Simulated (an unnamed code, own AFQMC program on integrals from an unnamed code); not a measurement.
# CH₂N (doublet): AFQMC on the coupled-cluster ladder at scale of all distances = 1.528, cc-pVDZ

Aim: compute CH₂N (doublet) with auxiliary-field quantum Monte Carlo on the same integrals as coupled cluster, and set the energies side by side.

Computed with the unnamed code, Gaussian basis, and an in-house AFQMC program on its integrals; all values are calculated. Level: cc-pVDZ, frozen cores.

To be run: PBE (unrestricted); r2SCAN (unrestricted); PBE0 (unrestricted); B3LYP (unrestricted); wB97M-V (unrestricted); B2PLYP (unrestricted); CCSD(T) on ROHF; CCSDT(Q) on ROHF; Phaseless AFQMC, CISD trial on ROHF; CCSD(T) on UHF; CCSDT(Q) on UHF; Phaseless AFQMC, CISD trial on UHF.

1 further run of the same task is left out (it didn't finish).

**1. What is computed**

The geometry derives from a PBE0/def2-TZVP stationary point (not a proven minimum). All distances are scaled together.

4 atoms, charge 0, spin multiplicity 2.

Atoms are counted from 1 here; the program's logs count them from 0.

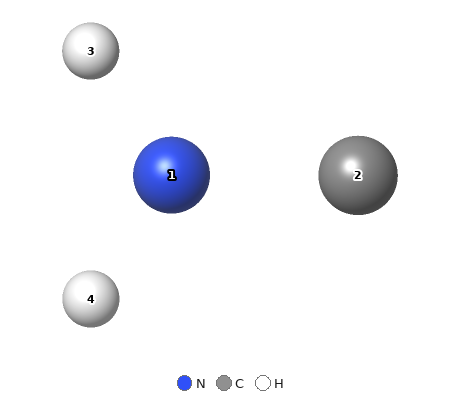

The structure; nitrogen blue, carbon grey, hydrogen white; atoms are numbered from 1 in the order of the file.

**2. PBE (unrestricted)**

File in.yaml:

```yaml
crystal:
  periodic: [false, false, false]
  atoms:
    - {symbol: N, position_ang: [0.000000, 0.000000, 0.780544]}
    - {symbol: C, position_ang: [0.000000, 0.000000, -1.183898]}
    - {symbol: H, position_ang: [0.000000, 1.309279, 1.630355]}
    - {symbol: H, position_ang: [0.000000, -1.309279, 1.630355]}
basis:
  gaussian: {orbitals: cc-pVDZ}
magnetization: {spin_polarized: true, initial_magnetization: 1}
hamiltonian: {xc: {name: PBE}}
output: {orbitals: {seedname: orbitals}}
```

Started as:

```bash
> dft run in.yaml --threads 1 --pin off --events-out ev --progress --plain --max-ram 1382MiB
```

What it wrote:

```text
Functional definition: PBE
  name "PBE"
  cite "Perdew, Burke & Ernzerhof, Phys. Rev. Lett. 77, 3865 (1996) doi:10.1103/PhysRevLett.77.3865"
  parent pbe
  parameter kappa = 0.804
  parameter beta = 0.06672455060314922
  exchange = pbe_x(kappa = kappa, mu = beta*pi^2/3)
  correlation = pbe_c(beta = beta)
494 factors; their error is unknown
mean field evaluation 1: about -2539.5417 eV, gradient 3.4e1 eV
mean field evaluation 2: about -2460.3202 eV, gradient 1.0e2 eV
mean field evaluation 4: about -2541.6735 eV, gradient 2.3e1 eV
mean field evaluation 8: about -2541.6721 eV, gradient 2.3e1 eV
mean field evaluation 16: about -2545.1528 eV, gradient 2.9e-3 eV
mean field evaluation 32: about -2542.2972 eV, gradient 1.6e1 eV
mean field evaluation 64: about -2542.4469 eV, gradient 1.0e1 eV
mean field -2545.15276596 eV, -93.5326389826 hartree, gradient 2.5e-5 eV, S^2 1.008011; 9 other end points of the search recorded, 0 dependent functions left out
reference -2545.15278871 eV, -93.5326398187 hartree; 8, 7 occupied and 30, 31 virtual orbitals, 494 factors
Total energy: -2545.15278871 eV, -93.5326398187 hartree
```

Run time: 1.8 s. Hardware: 1 thread of Intel Xeon 6975P-C (Granite Rapids), shared host.

From the report: ⟨S²⟩ of the determinant 1.008 (pure doublet: 0.75).

**3. r2SCAN (unrestricted)**

in.yaml: that of step 2 with these lines changed.

```diff
@@ -10,3 +10,2 @@
 magnetization: {spin_polarized: true, initial_magnetization: 1}
-hamiltonian: {xc: {name: PBE}}
-output: {orbitals: {seedname: orbitals}}
+hamiltonian: {xc: {name: r2SCAN}}
```

Launched as before.

What it wrote, shortened:

```text
Functional definition: r2SCAN
  name "r2SCAN"
  cite "Furness, Kaplan, Ning, Perdew & Sun, J. Phys. Chem. Lett. 11, 8208 (2020) doi:10.1021/acs.jpclett.0c02405"
  cite "Furness, Kaplan, Ning, Perdew & Sun, J. Phys. Chem. Lett. 11, 9248 (2020) doi:10.1021/acs.jpclett.0c03077"
  parent r2scan
[...]
494 factors; their error is unknown
[...]
mean field -2546.54548229 eV, -93.5838203636 hartree, gradient 1.9e-5 eV, S^2 1.255412; 14 other end points of the search recorded, 0 dependent functions left out
reference -2546.54549028 eV, -93.5838206574 hartree; 8, 7 occupied and 30, 31 virtual orbitals, 494 factors
Total energy: -2546.54549028 eV, -93.5838206574 hartree
```

Run time: 6 s. Hardware: 1 thread of Intel Xeon 6975P-C (Granite Rapids), shared host.

From the report: ⟨S²⟩ of the determinant 1.255 (pure doublet: 0.75). The determinant is far from a pure spin state, so its energy mixes those of several spin states (harmless only where they are near-degenerate, as at dissociation).

**4. PBE0 (unrestricted)**

in.yaml: that of step 3 with these lines changed.

```diff
@@ -10,2 +10,3 @@
 magnetization: {spin_polarized: true, initial_magnetization: 1}
-hamiltonian: {xc: {name: r2SCAN}}
+hamiltonian: {xc: {name: PBE0}}
+output: {orbitals: {seedname: orbitals}}
```

Same command.

What it wrote, shortened:

```text
Functional definition: PBE0
  name "PBE0"
  cite "Adamo & Barone, J. Chem. Phys. 110, 6158 (1999) doi:10.1063/1.478522"
  cite "Perdew, Burke & Ernzerhof, Phys. Rev. Lett. 77, 3865 (1996) doi:10.1103/PhysRevLett.77.3865"
  parent pbe
[...]
364 factors; integrals over basis functions are off by at most 1.4e-3 eV
[...]
mean field -2544.51275346 eV, -93.5091189569 hartree, gradient 8.0e-5 eV, S^2 1.287066; 13 other end points of the search recorded, 0 dependent functions left out
reference -2544.51277038 eV, -93.5091195786 hartree; 8, 7 occupied and 30, 31 virtual orbitals, 364 factors
Total energy: -2544.51277038 eV, -93.5091195786 hartree
```

It took 2.4 s on 1 thread of Intel Xeon 6975P-C (Granite Rapids), shared host.

From the report: ⟨S²⟩ of the determinant 1.287 (pure doublet: 0.75). The determinant is far from a pure spin state, so its energy mixes those of several spin states (harmless only where they are near-degenerate, as at dissociation).

**5. B3LYP (unrestricted)**

in.yaml: that of step 4 with these lines changed.

```diff
@@ -10,3 +10,2 @@
 magnetization: {spin_polarized: true, initial_magnetization: 1}
-hamiltonian: {xc: {name: PBE0}}
-output: {orbitals: {seedname: orbitals}}
+hamiltonian: {xc: {name: B3LYP}}
```

Same command.

What it wrote, shortened:

```text
Functional definition: B3LYP
  name "B3LYP"
  cite "Stephens, Devlin, Chabalowski & Frisch, J. Phys. Chem. 98, 11623 (1994) doi:10.1021/j100096a001"
  cite "Becke, Phys. Rev. A 38, 3098 (1988) doi:10.1103/PhysRevA.38.3098"
  cite "Lee, Yang & Parr, Phys. Rev. B 37, 785 (1988) doi:10.1103/PhysRevB.37.785"
  cite "Vosko, Wilk & Nusair, Can. J. Phys. 58, 1200 (1980) doi:10.1139/p80-159"
[...]
364 factors; integrals over basis functions are off by at most 1.4e-3 eV
[...]
mean field -2547.99967469 eV, -93.6372609486 hartree, gradient 1.3e-5 eV, S^2 1.192090; 6 other end points of the search recorded, 0 dependent functions left out
reference -2547.99984437 eV, -93.6372671842 hartree; 8, 7 occupied and 30, 31 virtual orbitals, 364 factors
Total energy: -2547.99984437 eV, -93.6372671842 hartree
```

It took 1.6 s on 1 thread of Intel Xeon 6975P-C (Granite Rapids), shared host.

From the report: ⟨S²⟩ of the determinant 1.192 (pure doublet: 0.75).

**6. wB97M-V (unrestricted)**

in.yaml: that of step 5 with these lines changed.

```diff
@@ -10,2 +10,3 @@
 magnetization: {spin_polarized: true, initial_magnetization: 1}
-hamiltonian: {xc: {name: B3LYP}}
+hamiltonian: {xc: {name: wB97M-V}}
+output: {orbitals: {seedname: orbitals}}
```

Same command.

What it wrote, shortened:

```text
Functional definition: wB97M-V
  name "wB97M-V"
  cite "Mardirossian & Head-Gordon, J. Chem. Phys. 144, 214110 (2016) doi:10.1063/1.4952647"
  cite "Becke, J. Chem. Phys. 107, 8554 (1997) doi:10.1063/1.475007"
  cite "Vydrov & Van Voorhis, J. Chem. Phys. 133, 244103 (2010) doi:10.1063/1.3521275"
  # Of w^i u^j: cxij and so on, Table III.
[...]
  gx(w, u) = 1 - cx + cx01*u + cx10*w
  gss(w, u) = css00 + css04*u^4 + css10*w + css20*w^2 + css43*w^4*u^3
  gos(w, u) = cos00 + cos10*w + (cos20 + cos21*u)*w^2 + (cos60 + cos61*u)*w^6
[...]
      + integral(e_c_pw_mod_opposite_spin*gos(b97_w_opposite, b97_u_opposite)) + vv10(b, c)
364 factors; integrals over basis functions are off by at most 1.4e-3 eV
109 factors; integrals over basis functions are off by at most 4.6e-5 eV
[...]
mean field -2546.36098277 eV, -93.5770401312 hartree, gradient 1.5e-5 eV, S^2 1.219973; 8 other end points of the search recorded, 0 dependent functions left out
reference -2546.36101182 eV, -93.5770411990 hartree; 8, 7 occupied and 30, 31 virtual orbitals, 364 factors
Total energy: -2546.36101182 eV, -93.5770411990 hartree
```

Wall time 3.1 s (1 thread of Intel Xeon 6975P-C (Granite Rapids), shared host).

From the report: ⟨S²⟩ of the determinant 1.220 (pure doublet: 0.75).

**7. B2PLYP (unrestricted)**

in.yaml: that of step 6 with these lines changed.

```diff
@@ -10,3 +10,3 @@
 magnetization: {spin_polarized: true, initial_magnetization: 1}
-hamiltonian: {xc: {name: wB97M-V}}
-output: {orbitals: {seedname: orbitals}}
+hamiltonian: {xc: {name: B2PLYP}}
+correlation: {electrons: outside_noble_gas}
```

The command is unchanged.

What it wrote, shortened:

```text
Functional definition: B2PLYP
  name "B2PLYP"
  cite "Grimme, J. Chem. Phys. 124, 034108 (2006) doi:10.1063/1.2148954"
  cite "Becke, Phys. Rev. A 38, 3098 (1988) doi:10.1103/PhysRevA.38.3098"
  cite "Lee, Yang & Parr, Phys. Rev. B 37, 785 (1988) doi:10.1103/PhysRevB.37.785"
[...]
364 factors; integrals over basis functions are off by at most 1.4e-3 eV
[...]
mean field -2542.51614963 eV, -93.4357451196 hartree, gradient 2.2e-6 eV, S^2 1.801968; 10 other end points of the search recorded, 0 dependent functions left out
2 core orbitals not correlated: weight in the atoms' cores, before any rotation towards them, 1.000 or more for the frozen orbitals, at most 0.000 for the correlated occupied ones
reference -2542.51625720 eV, -93.4357490727 hartree; 6, 5 occupied and 30, 31 virtual orbitals, 364 factors
second order -8.51865898 eV of doubles, -0.00000000 eV of singles
Total energy: -2544.81629513 eV, -93.5202739074 hartree
```

Run time: 2.2 s. Hardware: 1 thread of Intel Xeon 6975P-C (Granite Rapids), shared host.

From the report: ⟨S²⟩ of the determinant 1.802 (pure doublet: 0.75). The determinant is far from a pure spin state, so its energy mixes those of several spin states (harmless only where they are near-degenerate, as at dissociation).

**8. CCSD(T) on ROHF**

in.yaml: that of step 7 with these lines changed.

```diff
@@ -9,4 +9,3 @@
   gaussian: {orbitals: cc-pVDZ}
-magnetization: {spin_polarized: true, initial_magnetization: 1}
-hamiltonian: {xc: {name: B2PLYP}}
-correlation: {electrons: outside_noble_gas}
+magnetization: {spin_polarized: false, initial_magnetization: 1}
+correlation: {method: ccsd_t, electrons: outside_noble_gas, hamiltonian_folder: ham}
```

Launched as before.

What it wrote, shortened:

```text
Functional definition: HF
  name "HF"
  cite "Fock, Z. Phys. 61, 126 (1930) doi:10.1007/BF01340294"
  parent pbe
[...]
364 factors; integrals over basis functions are off by at most 1.4e-3 eV
[...]
mean field -2531.04883592 eV, -93.0143291136 hartree, gradient 2.7e-6 eV, S^2 0.750000; 17 other end points of the search recorded, 0 dependent functions left out
[...]
determinant -2531.04883592 eV, -93.0143291136 hartree, with singles and doubles -2540.40741827 eV, -93.3582506713 hartree
determinant -2530.58473954 eV, -92.9972738861 hartree, with singles and doubles -2539.46705308 eV, -93.3236928882 hartree
determinant -2530.02496768 eV, -92.9767026496 hartree, with singles and doubles -2539.33687009 eV, -93.3189087516 hartree
determinant -2529.92763904 eV, -92.9731258883 hartree, with singles and doubles -2538.58802201 eV, -93.2913890921 hartree
determinant -2528.30937266 eV, -92.9136556954 hartree, with singles and doubles -2538.92883098 eV, -93.3039135907 hartree
determinant -2527.61688127 eV, -92.8882071066 hartree, with singles and doubles -2536.13729998 eV, -93.2013267186 hartree
determinant -2524.62658466 eV, -92.7783157330 hartree, with singles and doubles -2534.07371388 eV, -93.1254913281 hartree
unrestricted determinant -2533.45512918 eV, -93.1027587598 hartree, S^2 2.6010
2 core orbitals not correlated: weight in the atoms' cores, before any rotation towards them, 1.000 or more for the frozen orbitals, at most 0.000 for the correlated occupied ones
reference -2531.04883592 eV, -93.0143291136 hartree; 6, 5 occupied and 30, 31 virtual orbitals, 364 factors
second order -8.19373561 eV of doubles, -0.07663171 eV of singles
cycle   1  -9.35431317 eV  change    4.3e-3 eV  update   1.3e-2
[...]
cycle  14  -9.40541705 eV  change    3.3e-6 eV  update   1.3e-5
perturbative correction -0.86588704 eV, -0.0318207619 hartree
WARN: the results are in doubt because among natural orbitals full CI differs from the method by -0.097 eV
Total energy: -2541.32014001 eV, -93.3917925769 hartree
In doubt: among natural orbitals full CI differs from the method by -0.097 eV
```

Wall time 3.5 s (1 thread of Intel Xeon 6975P-C (Granite Rapids), shared host).

From the report: correlation -10.2713 eV; T1 0.104; largest double amplitude 0.15. Mind the lines of doubt at the end of the log.

This run also writes the integrals to the folder ham.

**9. CCSDT(Q) on ROHF**

in.yaml: that of step 8 with these lines changed.

```diff
@@ -10,2 +10,2 @@
 magnetization: {spin_polarized: false, initial_magnetization: 1}
-correlation: {method: ccsd_t, electrons: outside_noble_gas, hamiltonian_folder: ham}
+correlation: {method: ccsdt_q, electrons: outside_noble_gas}
```

Launched as before.

What it wrote, shortened:

```text
Functional definition: HF
  name "HF"
  cite "Fock, Z. Phys. 61, 126 (1930) doi:10.1007/BF01340294"
  parent pbe
[...]
696 factors; integrals over basis functions are off by at most 1.7e-7 eV
[...]
mean field -2531.04890185 eV, -93.0143315365 hartree, gradient 2.7e-6 eV, S^2 0.750000; 17 other end points of the search recorded, 0 dependent functions left out
[...]
determinant -2531.04890185 eV, -93.0143315365 hartree, with singles and doubles -2540.40748269 eV, -93.3582530389 hartree
determinant -2530.58480748 eV, -92.9972763828 hartree, with singles and doubles -2539.46713524 eV, -93.3236959075 hartree
determinant -2530.02502846 eV, -92.9767048835 hartree, with singles and doubles -2539.33695387 eV, -93.3189118302 hartree
determinant -2529.92769660 eV, -92.9731280036 hartree, with singles and doubles -2538.58810079 eV, -93.2913919872 hartree
determinant -2528.30944010 eV, -92.9136581738 hartree, with singles and doubles -2538.92888537 eV, -93.3039155894 hartree
determinant -2527.61696729 eV, -92.8882102675 hartree, with singles and doubles -2536.13740763 eV, -93.2013306746 hartree
determinant -2524.62664548 eV, -92.7783179678 hartree, with singles and doubles -2534.07378806 eV, -93.1254940541 hartree
unrestricted determinant -2533.45518012 eV, -93.1027606318 hartree, S^2 2.6010
2 core orbitals not correlated: weight in the atoms' cores, before any rotation towards them, 1.000 or more for the frozen orbitals, at most 0.000 for the correlated occupied ones
reference -2531.04890185 eV, -93.0143315365 hartree; 6, 5 occupied and 30, 31 virtual orbitals, 696 factors
second order -8.19375681 eV of doubles, -0.07663219 eV of singles
cycle   1  -8.28319429 eV  change   -1.2e-2 eV  update   2.1e-1
[...]
cycle  35  -10.30864961 eV  change   -7.3e-7 eV  update   7.7e-7
perturbative correction -0.15788640 eV, -0.0058022183 hartree
Total energy: -2541.51543787 eV, -93.3989696406 hartree
```

It took 19 s on 1 thread of Intel Xeon 6975P-C (Granite Rapids), shared host; peak memory 0.31 GiB.

From the report: correlation -10.4665 eV; T1 0.127; largest double amplitude 0.30.

**10. Phaseless AFQMC, CISD trial on ROHF**

It reads the integrals that the CCSD(T) run on this determinant wrote.

Started as:

```bash
> afqmc ham --method phaseless --trial cisd --walkers 60 --populations 1 --least-time 40 --time-step 0.005 --steps-per-block 50 --equilibration-blocks 40 --max-blocks 300 --target-error 0.0008 --factor-cut 1e-05 --start spin_pure --seed 8268 --release-times 0.24,0.51,0.99,1.62,2.4 --release-step 0.03 --release-every 4 --taylor-order 6
```

What it wrote:

```text
orbitals 36  electrons 6 5  factors 252 of 364
reference energy -93.01432911 Eh
CCSD correlation -0.34564233 Eh in 22 cycles, weight of the determinant in the CISD state 0.6684
energy of the start -93.359971 Eh
 block  time / (1/Eh)  mean weight  energy / Eh
     1     0.250  0.9997  -93.354629
     2     0.500  1.0022  -93.356234
     3     0.750  1.0002  -93.360965
     4     1.000  1.0001  -93.371835
     5     1.250  0.9996  -93.384711
     6     1.500  0.9993  -93.393244
     7     1.750  1.0021  -93.377551
     8     2.000  1.0012  -93.383768
     9     2.250  0.9999  -93.385922
    10     2.500  1.0018  -93.382636
    17     4.250  0.9995  -93.366628
    25     6.250  1.0021  -93.395521
    33     8.250  0.9997  -93.386794
    41    10.250  1.0010  -93.393873
    49    12.250  1.0005  -93.379100
    57    14.250  0.9993  -93.418238
    65    16.250  0.9999  -93.376029
    73    18.250  1.0004  -93.430598
    81    20.250  0.9994  -93.379414
    89    22.250  1.0024  -93.472791
    97    24.250  1.0035  -93.377760
   105    26.250  0.9990  -93.420244
   113    28.250  0.9993  -93.370889
   121    30.250  0.9949  -93.410025
   129    32.250  0.9975  -93.373507
   137    34.250  0.9996  -93.382434
   145    36.250  1.0028  -93.375277
   153    38.250  1.0011  -93.371375
   161    40.250  0.9982  -93.393358
   169    42.250  0.9993  -93.361709
   177    44.250  1.0005  -93.374236
   185    46.250  0.9979  -93.371679
   193    48.250  0.9996  -93.407654
   201    50.250  1.0013  -93.362068
   209    52.250  1.0003  -93.389326
   217    54.250  1.0004  -93.380160
   225    56.250  0.9999  -93.379951
   233    58.250  1.0002  -93.369859
   241    60.250  1.0012  -93.403784
   249    62.250  1.0002  -93.414608
   257    64.250  1.0011  -93.366331
   265    66.250  0.9998  -93.372653
   273    68.250  1.0013  -93.388900
   281    70.250  1.0005  -93.371856
   289    72.250  0.9984  -93.382626
   297    74.250  1.0019  -93.385867
   305    76.250  0.9976  -93.406808
   313    78.250  1.0025  -93.424617
   321    80.250  0.9992  -93.394420
   329    82.250  0.9979  -93.397502
   337    84.250  0.9997  -93.401248
blocks merged  error / Eh  count
     1  0.001085  300
     2  0.001358  150
     4  0.001655  75
     8  0.001931  37
    16  0.001753  18
    32  0.001681  9
released: time / (1/Eh)  energy / Eh  error  mean overlap
  0.24  -93.387954  0.001931  1.0034
  0.51  -93.390107  0.002010  0.9962
  0.99  -93.392291  0.002694  1.0198
  1.62  -93.397120  0.003405  1.0048
  2.40  -93.394317  0.005789  1.0177
energy -93.387400 +/- 0.001931 Eh
```

Energy -2541.2006 ± 0.0525 eV. Caveats: constraint bias not in the error; error above the target; large difference.

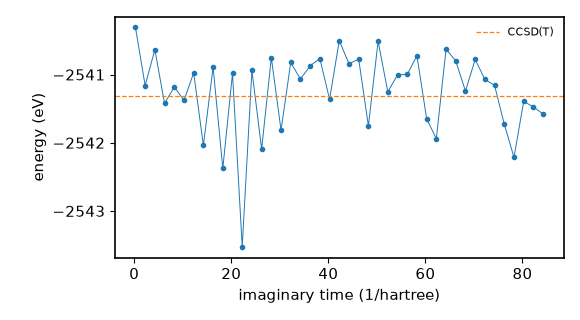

Block energies along the walk.

**11. CCSD(T) on UHF**

in.yaml: that of step 9 with these lines changed.

```diff
@@ -9,3 +9,3 @@
   gaussian: {orbitals: cc-pVDZ}
-magnetization: {spin_polarized: false, initial_magnetization: 1}
-correlation: {method: ccsdt_q, electrons: outside_noble_gas}
+magnetization: {spin_polarized: true, initial_magnetization: 1}
+correlation: {method: ccsd_t, electrons: outside_noble_gas, hamiltonian_folder: ham}
```

Started as:

```bash
> dft run in.yaml --threads 1 --pin off --events-out ev --progress --plain --max-ram 1382MiB
```

What it wrote, shortened:

```text
Functional definition: HF
  name "HF"
  cite "Fock, Z. Phys. 61, 126 (1930) doi:10.1007/BF01340294"
  parent pbe
[...]
364 factors; integrals over basis functions are off by at most 1.4e-3 eV
[...]
mean field -2533.45512918 eV, -93.1027587598 hartree, gradient 2.1e-6 eV, S^2 2.600959; 52 other end points of the search recorded, 0 dependent functions left out
determinant -2533.45512918 eV, -93.1027587598 hartree, with singles and doubles -2540.57979589 eV, -93.3645854322 hartree
determinant -2532.69655626 eV, -93.0748817193 hartree, with singles and doubles -2540.13123158 eV, -93.3481009977 hartree
determinant -2532.62115463 eV, -93.0721107603 hartree, with singles and doubles -2539.53048756 eV, -93.3260240624 hartree
determinant -2532.55305041 eV, -93.0696079766 hartree, with singles and doubles -2539.48817698 eV, -93.3244691771 hartree
[...]
determinant -2531.43616494 eV, -93.0285631926 hartree, with singles and doubles -2540.40191603 eV, -93.3580484679 hartree
determinant -2531.34282337 eV, -93.0251329532 hartree, with singles and doubles -2540.52861478 eV, -93.3627045611 hartree
determinant -2532.49708729 eV, -93.0675513699 hartree, with singles and doubles -2540.68872102 eV, -93.3685883569 hartree
2 core orbitals not correlated: weight in the atoms' cores, before any rotation towards them, 1.000 or more for the frozen orbitals, at most 0.000 for the correlated occupied ones
reference -2533.45512918 eV, -93.1027587598 hartree; 6, 5 occupied and 30, 31 virtual orbitals, 364 factors
second order -4.95537987 eV of doubles, -0.00000000 eV of singles
cycle   1  -7.23166288 eV  change   -3.7e-6 eV  update   4.0e-6
[...]
cycle   3  -7.23167424 eV  change   -6.1e-6 eV  update   2.0e-6
perturbative correction -0.38418099 eV, -0.0141183910 hartree
WARN: the results are in doubt because among natural orbitals full CI differs from the method by -0.136 eV
Total energy: -2541.07098441 eV, -93.3826362773 hartree
In doubt: among natural orbitals full CI differs from the method by -0.136 eV
```

It took 11 s on 1 thread of Intel Xeon 6975P-C (Granite Rapids), shared host.

From the report: ⟨S²⟩ of the determinant 2.601 (pure doublet: 0.75); correlation -7.6159 eV; T1 0.111; largest double amplitude 0.12. The determinant is far from a pure spin state, so its energy mixes those of several spin states (harmless only where they are near-degenerate, as at dissociation). Mind the lines of doubt at the end of the log.

This run also writes the integrals to the folder ham.

(Part 1 of 2 ends here.)
